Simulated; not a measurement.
Single-point calculation of GaN

- system: GaN (Cm, 4 atoms in the cell)
- method: DFT PBEsol, scalar-relativistic, plane waves, PAW, no spin polarisation

The structure derives from an entry of the Crystallography Open Database. It belongs to a series of runs on one base structure; here: atom 3 (N) moved by (+0.200, +0.100) A along y and z. Figures and captions count atoms from 1; the log counts them from 0 in places.

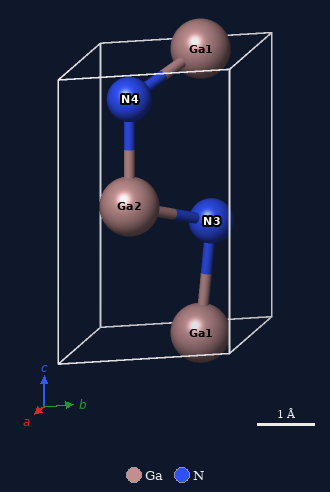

Fig. 1: The input geometry (ball-and-stick view of the cell of the calculation, seen slightly off an axis; atoms are numbered from 1 in the order of the input). Near neighbours in the crystal (not all of them lie inside the picture): Ga has 4 N at 1.72 to 2.06 Å; N has 4 Ga at 1.72 to 2.06 Å.

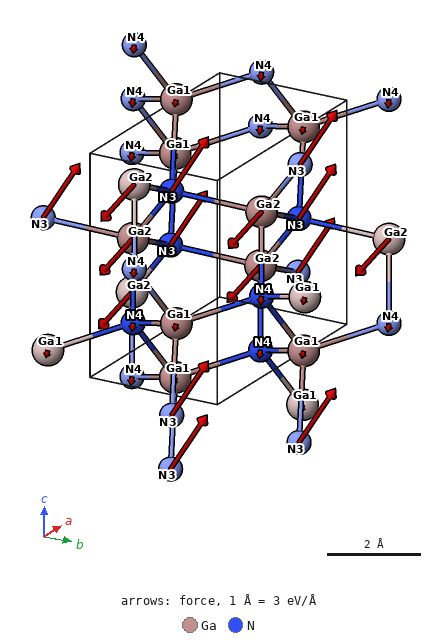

Fig. 2: Forces on the atoms as red arrows (ball-and-stick view of the cell 2 times as large as that of the calculation, set on its symmetry axes, seen at an oblique angle; neighbours outside the cell are drawn fainter; atoms are numbered from 1 in the order of the input). The largest act on N3 (5.24 eV/Å); Ga2 (4.46 eV/Å). The geometry is not a stationary point of this energy.

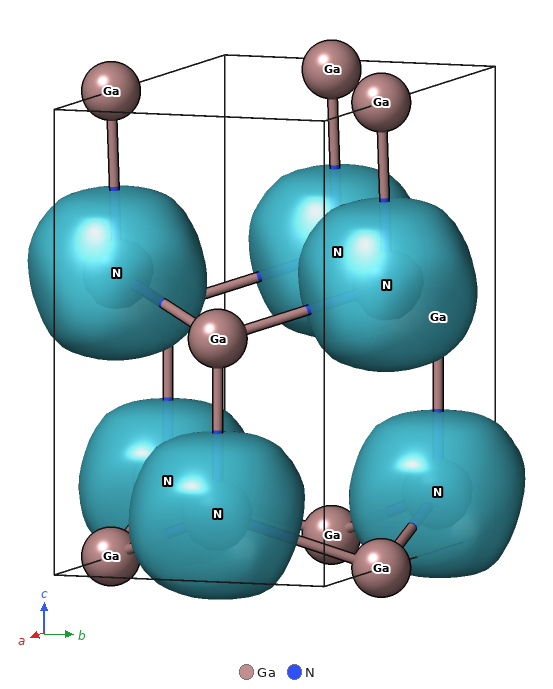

Fig. 3: Isosurface of the ELF at 0.6 (cyan), seen slightly off an axis. Only the valence region is drawn (cores and ρ < 0.01 e/Å³ removed). Sticks mark near contacts. The outline is the cell set on symmetry axes. Along the contacts the grid gives the following. Ga–N (1.72 Å): the ELF is about 0.55 at the midpoint. Ga–N (1.95 Å): the ELF is about 0.50 at the midpoint. Core electrons are frozen (PAW), so the fields are smoothed inside the atomic spheres.

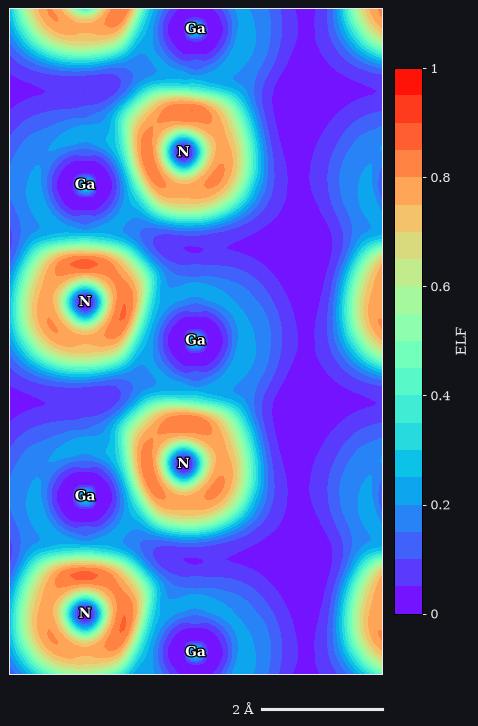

Fig. 4: ELF on the (010) plane of the conventional cell. Atoms in the plane: Ga and N. Ga–N (1.72 Å): the ELF is about 0.55 at the midpoint. Ga–N (1.95 Å): the ELF is about 0.50 at the midpoint.

These pictures come from the run below.

### The input
```yaml
crystal:
  lattice:
    - [3.1825784872, 0.0, 0.0]
    - [-1.5912892436, 2.7561938194, 0.0]
    - [0.0, 0.0, 5.1854260795]
  atoms:
    - { symbol: Ga, position: [0.3333333333, 0.6666666667, 0.9991941071] }
    - { symbol: Ga, position: [0.6666666667, 0.3333333333, 0.4991941071] }
    - { symbol: "N", position: [0.369615252, 0.739230504, 0.3950907112] }
    - { symbol: "N", position: [0.6666666667, 0.3333333333, 0.8758058929] }
basis:
  ecutwfc: 420
kpoints:
  mp_grid: { grid: [12, 12, 6] }
hamiltonian:
  xc: pbesol
scf:
  occupations: { method: gaussian, width: 0.05 }
output:
  forces: true
  stress: true
  eigenvalues: true
  write_density: true
  write_potential: true
  elf: true
  volumetric_format: npy
```

Command:
```bash
dft run input.yaml --threads 2 --pin off --max-ram 5120MiB --backend cpu --events-out ev --progress --plain --runs-dir out
```

### Output
```
Engine: dft, x86_64-unknown-linux-gnu
Pseudopotentials: kind: paw
Pseudopotential: Ga, paw, valence charge 13, recommended cutoff 420 eV (normal), Ga.paw
Pseudopotential: N, paw, valence charge 5, recommended cutoff 420 eV (normal), N.paw
Functional definition: PBEsol
  exchange = pbesol_x
  correlation = pbesol_c
Crystal: 4 atoms, lattice volume = 45.486 Å³
Basis set: ecut = 420 eV, 893 PW (Γ), exchange–correlation on 48×48×72 points (8 copies of the dense FFT grid, shifted against one another)
Bands: 22, of which v1, the nominal top of the filled ones, is band 18 counted from 1 (17 counted from 0)
Symmetry: 2 space group operations
Space group: Cm (ITA 8), of the structure as read, at distance tolerance 3.6e-5 Å
k-points: 242 of 864 (time reversal used)
Non-local potential: Ga, projectors of the file, l = 0: 2, l = 1: 2, l = 2: 3, l = 3: 1
Non-local potential: N, projectors of the file, l = 0: 2, l = 1: 2, l = 2: 1
PAW form: soft (Blöchl's): semilocal exchange-correlation on the pseudo side does not see the compensation charge
PAW frozen core: Ga, regenerated for the run's functional, and the local potential with it (the file was generated under x = pbe(κ = 0.804, μ = 0.2195149727645171), c = pbe(β = 0.06672455060314922))
PAW frozen core: N, regenerated for the run's functional, and the local potential with it (the file was generated under x = pbe(κ = 0.804, μ = 0.2195149727645171), c = pbe(β = 0.06672455060314922))
PAW one-centre angular grid: Ga, 590 points (default); XC on 64 Gauss nodes
PAW one-centre angular grid: N, 110 points (default); XC on 64 Gauss nodes
Initial density: superposition of atomic densities (neutral atoms: chi_scale 0, normalization atom), corrected by the library's trained network
Initial wavefunctions: pseudopotential atomic-orbital guess
Functional: x = pbesol(κ = 0.804, μ = 0.12345679012345678), c = pbesol(β = 0.046)
SCF iter   1: F=—  HF=-8245.215867 eV  |F-HF|=—  |Δ(HF+E_count)|=         —  Δρ=1.25e-2  dr2=6.95e-2  ethr=1.77e-3  ⟨swp⟩=5.1  Hψ=21582  notcnv=0
preconditioner: auto → Resta (q_TF=auto, 2.624 Å⁻¹)  ε∞=5.0  [insulator: Δε(μ)=1.678 eV  Ē_g=16.452 eV  σ=0.050 eV  W_gap=1.00  n_scr=22 (ndim 8)  ℏωp=33.0 eV  f_vac=0.008  D(μ)=0.00/eV (n_scr^D=0)  ε∞_Penn≈5.0]
SCF iter   2: F=—  HF=-8245.196620 eV  |F-HF|=—  |Δ(HF+E_count)|=   1.92e-2  Δρ=1.91e-3  dr2=1.65e-3  ethr=1.93e-4  ⟨swp⟩=2.1  Hψ=9258  notcnv=0
SCF iter   3: F=—  HF=-8245.196454 eV  |F-HF|=—  |Δ(HF+E_count)|=   1.66e-4  Δρ=9.09e-4  dr2=2.84e-4  ethr=4.59e-6  ⟨swp⟩=2.2  Hψ=7114  notcnv=0
SCF iter   4: F=—  HF=-8245.196474 eV  |F-HF|=—  |Δ(HF+E_count)|=   2.03e-5  Δρ=1.59e-4  dr2=1.27e-5  ethr=7.88e-7  ⟨swp⟩=2.0  Hψ=9683  notcnv=0
SCF iter   5: F=—  HF=-8245.196464 eV  |F-HF|=—  |Δ(HF+E_count)|=   9.98e-6  Δρ=1.06e-4  dr2=3.38e-6  ethr=3.53e-8  ⟨swp⟩=2.0  Hψ=9625  notcnv=0
SCF iter   6: F=—  HF=-8245.196466 eV  |F-HF|=—  |Δ(HF+E_count)|=   1.73e-6  Δρ=2.42e-5  dr2=2.14e-7  ethr=9.38e-9  ⟨swp⟩=2.0  Hψ=9142  notcnv=0
SCF iter   7: F=-8245.196466 eV  HF=-8245.196466 eV  |F-HF|=2.60e-8  |Δ(HF+E_count)|=   1.06e-7  Δρ=9.89e-6  dr2=4.60e-8  ethr=2.78e-10  ⟨swp⟩=8.3  Hψ=31848  notcnv=0
SCF 1 converged in 7 iterations: F = -8245.196466 eV  dr2 = 4.60e-8
  greatest PAW one-centre occupation: 0.996 electrons in one spin orbital (limit 2), on the Ga atom at site 1 (counted from 0), in its partial waves of l = 2
SCF converged after 7 iterations
Free energy (F): -8245.196466 eV
Harris-Foulkes:  -8245.196466 eV  (|F-HF|=2.60e-8)
Internal energy: -8245.196466 eV  (E = F + TS)
E sigma→0 (E₀):  -8245.196466 eV
Fermi energy:    10.593853 eV
--- Per-component energies (eV) ---
  E_band       = -14.321474
  E_kinetic    = 494.345532
  E_local      = -3909.248401  (includes V_loc(G=0)·N_el)
  E_nonlocal   = 951.081574
  E_hartree    = 1795.505080
  E_xc         = -255.730080
  E_vxc        = -268.139335  (∫ρ·V_xc dr)
  E_paw        = -4151.533460  (= ΣΔE_a)
  E_vpaw       = -873.370569  (= ΣTr[D̂ρ^β])
  E_aug_tail   = 0.000039  (compensation charges beyond the density's cutoff)
  E_ewald      = -3171.398903
  E_core_change = 1.782153  (= ΣΔE_core)
  E_smearing   = -0.000000  (= −TS)
  E_closure    = -0.000000  (closes the sum)
  Σ components = -8245.196466   (vs F -8245.196466, Δ=0.00e0)
--- Forces (eV/Å), atoms counted from 1 ---
  atom   1  Ga     0.00000000     0.26118946     0.49222679
  atom   2  Ga     0.00000000     4.31264554     1.13457782
  atom   3  N      0.00000000    -4.73555940    -2.23203193
  atom   4  N      0.00000000     0.16167339     0.60519269
  max |Σ_I F_I| component: 5.10e-5 eV/Å
--- Stress (GPa, compression-positive) ---
       -4.363841       0.000000       0.000000
        0.000000      17.458506       6.520940
        0.000000       6.520939      -1.094719
  P = ⅓ Tr σ = 4.0000 GPa (40.000 kbar)
--- Band table (eV; the first three rows and the last of 242) ---
  k-point 0: bands = ["-6.5191", "-5.5981", "-3.9188", "-3.8934", "-3.8905", "-3.8463", "-3.8170", "-3.6543", "-3.6463", "-3.5327", "-3.5280", "-2.1899", "2.6174", "8.2161", "8.8437", "9.4628", "9.6966", "9.7084", "11.4793", "13.7710", "18.3705", "19.3986"]
  k-point 1: bands = ["-6.4458", "-5.6274", "-3.9219", "-3.8916", "-3.8862", "-3.8282", "-3.8218", "-3.6457", "-3.6385", "-3.5356", "-3.5317", "-2.4659", "3.1208", "8.2666", "8.8591", "8.8874", "9.4195", "9.6565", "12.1754", "13.8239", "18.1525", "19.3306"]
  k-point 2: bands = ["-6.2590", "-5.7223", "-3.9230", "-3.8930", "-3.8913", "-3.8318", "-3.7303", "-3.6272", "-3.6199", "-3.5433", "-3.5412", "-3.0000", "4.3281", "7.3958", "8.4410", "8.9942", "9.2453", "9.5575", "13.1532", "13.9152", "17.6231", "18.8667"]
  k-point 241: bands = ["-5.5449", "-5.3460", "-3.8367", "-3.8085", "-3.7750", "-3.7570", "-3.6690", "-3.6546", "-3.5576", "-3.5465", "-2.2027", "-2.0159", "3.7097", "3.9863", "5.6402", "6.1821", "7.9555", "8.1191", "14.9481", "15.6752", "17.6936", "17.8776"]
```

### Results in brief

| quantity | value |
| --- | --- |
| outcome | converged |
| space group (tolerance 0.01 Å) | Cm (8) |
| electrons treated | 36 |
| free energy | −8245.1965 eV |
| Fermi energy | 10.594 eV |
| gap on the k-point mesh | 1.77 eV |
| pressure | 4.00 GPa |
| largest force (length of the vector) | 5.235 eV/Å |
| hardware | 2 threads of Intel Xeon @ 2.70GHz, 189 GiB of memory available, shared host |
| wall time | 20 s (CPU time 39 s) |
| peak memory | 0.55 GiB |
